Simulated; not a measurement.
**FHSSn: a spread of methods and bases**

How do the results and run time of FHSSn respond when the settings are drawn wide?

Method: the settings change from run to run; program: unnamed code, Gaussian basis.

**1. The geometry**

The structure was relaxed beforehand with PBE0-D4 in a triple-zeta def2 set. Sn takes a core potential in def2 sets; no spin-orbit term is included.

SMILES `[F][Sn][SH]`, 4 atoms, charge 0, spin multiplicity 1.

Atoms are counted from 1 here; the program's logs count them from 0.

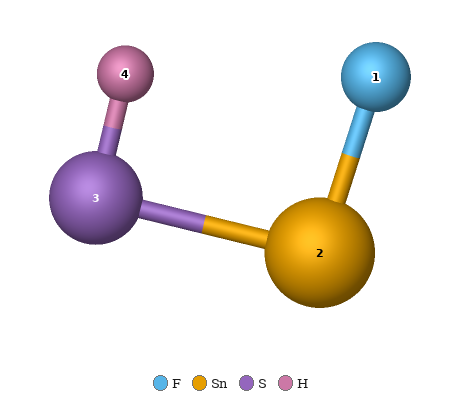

The geometry (fluorine blue, tin amber, sulfur purple, hydrogen pink); atoms are numbered from 1 in the order of the file.

**2. SPW92/STO-3G**

Contents of in.yaml:

```yaml
crystal:
  periodic: [false, false, false]
  atoms:
    - {symbol: F, position_ang: [-1.622826, -0.458031, 0.334766]}
    - {symbol: Sn, position_ang: [-0.523415, 1.102387, 0.725657]}
    - {symbol: S, position_ang: [1.440089, 0.206656, -0.381613]}
    - {symbol: H, position_ang: [0.761651, -0.911313, -0.699109]}
basis:
  gaussian: {orbitals: STO-3G}
hamiltonian: {xc: {name: SPW92}}
```

Run with:

```
dft run in.yaml --threads 4 --pin off --events-out ev --progress --plain --max-ram 10444MiB
```

The log of the run:

```text
Functional definition: SPW92
  name "SPW92"
  cite "Dirac, Proc. Camb. Phil. Soc. 26, 376 (1930) doi:10.1017/S0305004100016108"
  cite "Slater, Phys. Rev. 81, 385 (1951) doi:10.1103/PhysRev.81.385"
  cite "Perdew & Wang, Phys. Rev. B 45, 13244 (1992) doi:10.1103/PhysRevB.45.13244"
  exchange = slater_x
  correlation = pw_c
543 factors; integrals over basis functions are off by at most 2.6e-5 eV
mean field evaluation 1: about -175520.4694 eV, gradient 1.1e1 eV
mean field evaluation 2: about -175506.7370 eV, gradient 7.4e1 eV
mean field evaluation 4: about -175521.0606 eV, gradient 5.6e0 eV
mean field evaluation 8: about -175521.1687 eV, gradient 7.1e-2 eV
mean field -175521.16869995 eV, -6450.2839772020 hartree, gradient 2.9e-5 eV, S^2 0.000000; 0 other end points of the search recorded, 0 dependent functions left out
reference -175521.16871441 eV, -6450.2839777334 hartree; 38, 38 occupied and 4, 4 virtual orbitals, 543 factors
Total energy: -175521.16871441 eV, -6450.2839777334 hartree
```

Wall time 0.2 s (4 threads of AMD EPYC 9R45, shared host).

**3. wPBEh/def2-TZVPP**

Options: coordinates scaled by 1.12.

Contents of in.yaml:

```yaml
crystal:
  periodic: [false, false, false]
  atoms:
    - {symbol: F, position_ang: [-1.817565, -0.512994, 0.374938]}
    - {symbol: Sn, position_ang: [-0.586224, 1.234674, 0.812735]}
    - {symbol: S, position_ang: [1.612899, 0.231455, -0.427407]}
    - {symbol: H, position_ang: [0.853050, -1.020670, -0.783002]}
basis:
  gaussian: {orbitals: def2-TZVPP}
hamiltonian: {xc: {name: wPBEh}}
output: {forces: true}
```

The command is unchanged.

The log of the run:

```text
Functional definition: wPBEh
  name "wPBEh"
  cite "Heyd, Scuseria & Ernzerhof, J. Chem. Phys. 118, 8207 (2003) doi:10.1063/1.1564060"
  cite "Krukau, Vydrov, Izmaylov & Scuseria, J. Chem. Phys. 125, 224106 (2006) doi:10.1063/1.2404663"
  cite "Heyd & Scuseria, J. Chem. Phys. 120, 7274 (2004) doi:10.1063/1.1668634"
  cite "Ernzerhof & Perdew, J. Chem. Phys. 109, 3313 (1998) doi:10.1063/1.476928"
  cite "Perdew, Burke & Ernzerhof, Phys. Rev. Lett. 77, 3865 (1996) doi:10.1103/PhysRevLett.77.3865"
  parent pbe
  parameter a = 0.25
  parameter omega = 0.11/bohr
  exchange = wpbe_x - a*pbe_x_sr(omega) + a*exact_x_sr(omega)
  correlation = pbe_c
991 factors; their error is unknown
63 factors; integrals over basis functions are off by at most 7.3e-7 eV
mean field evaluation 1: about -19392.4304 eV, gradient 4.8e1 eV
mean field evaluation 2: about -19282.7531 eV, gradient 2.2e2 eV
mean field evaluation 4: about -19395.9136 eV, gradient 2.1e1 eV
mean field evaluation 8: about -19397.2907 eV, gradient 1.1e-1 eV
mean field evaluation 16: about -19397.3964 eV, gradient 7.9e-4 eV
mean field -19397.39638767 eV, -712.8411692194 hartree, gradient 4.5e-5 eV, S^2 0.000000; 0 other end points of the search recorded, 0 dependent functions left out
the calculation of the forces begins
reference -19397.39642348 eV, -712.8411705355 hartree; 24, 24 occupied and 113, 113 virtual orbitals, 991 factors
Total energy: -19397.39642348 eV, -712.8411705355 hartree
Atom 0 at    -1.817565    -0.512994     0.374938 Å, force     1.547371     2.234615     0.568937 eV/Å
Atom 1 at    -0.586224     1.234674     0.812735 Å, force     0.025042    -3.030641    -1.494254 eV/Å
Atom 2 at     1.612899     0.231455    -0.427407 Å, force    -2.931819    -1.609648     0.207873 eV/Å
Atom 3 at     0.853050    -1.020670    -0.783002 Å, force     1.359406     2.405674     0.717444 eV/Å
Dipole moment:    -0.019614     0.741682     0.370253 e Å
```

It took 0.8 s on 4 threads of AMD EPYC 9R45, shared host.

Largest force 3.379 eV/Å, dipole 3.98 D.

**4. wB97X/def2-SVPD**

Options: charge -1, multiplicity 2, restricted open-shell orbitals, a grid of angular degree 47, relativity set to scalar.

Contents of in.yaml:

```yaml
crystal:
  periodic: [false, false, false]
  atoms:
    - {symbol: F, position_ang: [-1.622826, -0.458031, 0.334766]}
    - {symbol: Sn, position_ang: [-0.523415, 1.102387, 0.725657]}
    - {symbol: S, position_ang: [1.440089, 0.206656, -0.381613]}
    - {symbol: H, position_ang: [0.761651, -0.911313, -0.699109]}
basis:
  gaussian: {orbitals: def2-SVPD, final_grid: {core_spheres: 20, valence_spheres: 16, degree: 47}}
total_charge: -1
magnetization: {spin_polarized: false, initial_magnetization: 1}
hamiltonian: {xc: {name: wB97X}, pseudopotentials: {relativity: scalar}}
output: {forces: true}
```

The command is unchanged.

The log of the run:

```text
Functional definition: wB97X
  name "wB97X"
  cite "Chai & Head-Gordon, J. Chem. Phys. 128, 084106 (2008) doi:10.1063/1.2834918"
  cite "Becke, J. Chem. Phys. 107, 8554 (1997) doi:10.1063/1.475007"
  parameter omega = 0.3/bohr
  parameter cx = 0.157706
  parameter cx1 = 0.726479
  parameter cx2 = 1.04760
  parameter cx3 = -5.70635
  parameter cx4 = 13.2794
  parameter css1 = -4.33879
  parameter css2 = 18.2308
  parameter css3 = -31.7430
  parameter css4 = 17.2901
  parameter cos1 = 2.37031
  parameter cos2 = -11.3995
  parameter cos3 = 6.58405
  parameter cos4 = -3.78132
  # The coefficients of nought are those of the uniform gas.
  exchange = spin_sum(e_x_unif_sr(omega)*poly(b97_u_x, 1 - cx, cx1, cx2, cx3, cx4)) + cx*exact_x_sr(omega)
      + exact_x_lr(omega)
  correlation = spin_sum(e_c_pw_same_spin*poly(b97_u_same, 1, css1, css2, css3, css4))
      + integral(e_c_pw_opposite_spin*poly(b97_u_opposite, 1, cos1, cos2, cos3, cos4))
973 factors; integrals over basis functions are off by at most 9.6e-4 eV
314 factors; integrals over basis functions are off by at most 2.0e-5 eV
mean field evaluation 1: about -19425.7453 eV, gradient 1.6e1 eV
mean field evaluation 2: about -19425.7596 eV, gradient 1.6e1 eV
mean field evaluation 4: about -19426.5409 eV, gradient 3.3e0 eV
mean field evaluation 8: about -19426.5650 eV, gradient 1.9e-1 eV
mean field evaluation 16: about -19426.5653 eV, gradient 4.1e-4 eV
mean field -19426.56530167 eV, -713.9131070375 hartree, gradient 2.6e-5 eV, S^2 0.750000; 0 other end points of the search recorded, 0 dependent functions left out
the calculation of the forces begins
reference -19426.56526906 eV, -713.9131058389 hartree; 25, 24 occupied and 65, 66 virtual orbitals, 973 factors
Total energy: -19426.56526906 eV, -713.9131058389 hartree
Relativity: scalar
Atom 0 at    -1.622826    -0.458031     0.334766 Å, force    -1.137442    -1.801578    -0.496158 eV/Å
Atom 1 at    -0.523415     1.102387     0.725657 Å, force    -0.215689     2.566530     1.331623 eV/Å
Atom 2 at     1.440089     0.206656    -0.381613 Å, force     1.316010    -0.702085    -0.791974 eV/Å
Atom 3 at     0.761651    -0.911313    -0.699109 Å, force     0.037121    -0.062866    -0.043491 eV/Å
Dipole moment:    -0.041179     0.191472     0.107857 e Å
```

It took 1.7 s on 4 threads of AMD EPYC 9R45, shared host.

Largest force 2.899 eV/Å.

**5. wB97/def2-TZVPP**

This run has atoms shaken by 0.08 Å.

Contents of in.yaml:

```yaml
crystal:
  periodic: [false, false, false]
  atoms:
    - {symbol: F, position_ang: [-1.648962, -0.435368, 0.318737]}
    - {symbol: Sn, position_ang: [-0.465153, 1.077893, 0.706624]}
    - {symbol: S, position_ang: [1.588856, 0.183497, -0.245101]}
    - {symbol: H, position_ang: [0.565793, -0.829950, -0.811424]}
basis:
  gaussian: {orbitals: def2-TZVPP}
hamiltonian: {xc: {name: wB97}}
```

Same command.

The log of the run:

```text
Functional definition: wB97
  name "wB97"
  cite "Chai & Head-Gordon, J. Chem. Phys. 128, 084106 (2008) doi:10.1063/1.2834918"
  cite "Becke, J. Chem. Phys. 107, 8554 (1997) doi:10.1063/1.475007"
  parameter omega = 0.4/bohr
  parameter cx1 = 1.13116
  parameter cx2 = -2.74915
  parameter cx3 = 12.0900
  parameter cx4 = -5.71642
  parameter css1 = -2.55352
  parameter css2 = 11.8926
  parameter css3 = -26.9452
  parameter css4 = 17.0927
  parameter cos1 = 3.99051
  parameter cos2 = -17.0066
  parameter cos3 = 1.07292
  parameter cos4 = 8.88211
  # The coefficients of nought are those of the uniform gas.
  exchange = spin_sum(e_x_unif_sr(omega)*poly(b97_u_x, 1, cx1, cx2, cx3, cx4)) + exact_x_lr(omega)
  correlation = spin_sum(e_c_pw_same_spin*poly(b97_u_same, 1, css1, css2, css3, css4))
      + integral(e_c_pw_opposite_spin*poly(b97_u_opposite, 1, cos1, cos2, cos3, cos4))
887 factors; their error is unknown
258 factors; integrals over basis functions are off by at most 2.6e-5 eV
mean field evaluation 1: about -19400.4387 eV, gradient 4.3e1 eV
mean field evaluation 2: about -19398.1477 eV, gradient 6.5e1 eV
mean field evaluation 4: about -19403.8220 eV, gradient 2.1e0 eV
mean field evaluation 8: about -19403.8281 eV, gradient 5.6e-2 eV
mean field evaluation 16: about -19403.8202 eV, gradient 9.1e-5 eV
mean field -19403.82017889 eV, -713.0772391924 hartree, gradient 4.9e-5 eV, S^2 0.000000; 0 other end points of the search recorded, 0 dependent functions left out
reference -19403.82016955 eV, -713.0772388493 hartree; 24, 24 occupied and 113, 113 virtual orbitals, 887 factors
Total energy: -19403.82016955 eV, -713.0772388493 hartree
```

Wall time 1.1 s (4 threads of AMD EPYC 9R45, shared host).

**6. CAM-B3LYP/def2-TZVPD**

Set apart from the defaults: atoms shaken by 0.15 Å, D3(BJ) with three-body dispersion.

Contents of in.yaml:

```yaml
crystal:
  periodic: [false, false, false]
  atoms:
    - {symbol: F, position_ang: [-1.317616, -0.287228, 0.097807]}
    - {symbol: Sn, position_ang: [-0.367337, 1.264548, 0.688480]}
    - {symbol: S, position_ang: [1.239627, 0.089595, -0.390182]}
    - {symbol: H, position_ang: [0.810328, -0.833078, -0.579768]}
basis:
  gaussian: {orbitals: def2-TZVPD}
hamiltonian: {xc: {name: CAM-B3LYP}, dispersion: d3bjatm}
output: {forces: true}
```

Same command.

The log of the run:

```text
Functional definition: CAM-B3LYP
  name "CAM-B3LYP"
  cite "Yanai, Tew & Handy, Chem. Phys. Lett. 393, 51 (2004) doi:10.1016/j.cplett.2004.06.011"
  cite "Iikura, Tsuneda, Yanai & Hirao, J. Chem. Phys. 115, 3540 (2001) doi:10.1063/1.1383587"
  cite "Becke, Phys. Rev. A 38, 3098 (1988) doi:10.1103/PhysRevA.38.3098"
  cite "Lee, Yang & Parr, Phys. Rev. B 37, 785 (1988) doi:10.1103/PhysRevB.37.785"
  cite "Vosko, Wilk & Nusair, Can. J. Phys. 58, 1200 (1980) doi:10.1139/p80-159"
  parameter alpha = 0.19
  parameter beta = 0.46
  parameter omega = 0.33/bohr
  parameter ac = 0.81
  # Exact exchange under (alpha + beta erf(omega r))/r, Becke's under what is left of 1/r.
  exchange = (1 - alpha - beta)*b88_x + beta*b88_x_sr(omega) + alpha*exact_x + beta*exact_x_lr(omega)
  correlation = (1 - ac)*vwn5_c + ac*lyp_c
1008 factors; their error is unknown
298 factors; integrals over basis functions are off by at most 3.2e-5 eV
mean field evaluation 1: about -19396.2078 eV, gradient 4.7e1 eV
mean field evaluation 2: about -19389.3136 eV, gradient 8.5e1 eV
mean field evaluation 4: about -19400.2979 eV, gradient 2.9e0 eV
mean field evaluation 8: about -19400.3149 eV, gradient 4.0e-2 eV
mean field evaluation 16: about -19400.3951 eV, gradient 5.7e-5 eV
mean field -19400.39506040 eV, -712.9513684095 hartree, gradient 5.7e-5 eV, S^2 0.000000; 0 other end points of the search recorded, 0 dependent functions left out
the calculation of the forces begins
reference -19400.39517798 eV, -712.9513727304 hartree; 24, 24 occupied and 127, 127 virtual orbitals, 1008 factors
Total energy: -19400.48125470 eV, -712.9545359918 hartree
Atom 0 at    -1.317616    -0.287228     0.097807 Å, force    -1.878635    -0.827769     0.138685 eV/Å
Atom 1 at    -0.367337     1.264548     0.688480 Å, force    -0.970128     1.193673     0.888923 eV/Å
Atom 2 at     1.239627     0.089595    -0.390182 Å, force    11.294298    16.316893     2.282630 eV/Å
Atom 3 at     0.810328    -0.833078    -0.579768 Å, force    -8.445535   -16.682797    -3.310238 eV/Å
Dipole moment:    -0.023192     0.465652     0.288499 e Å
```

Wall time 1.1 s (4 threads of AMD EPYC 9R45, shared host).

Largest force 19.975 eV/Å, dipole 2.63 D.

[end of part 1 of 2]
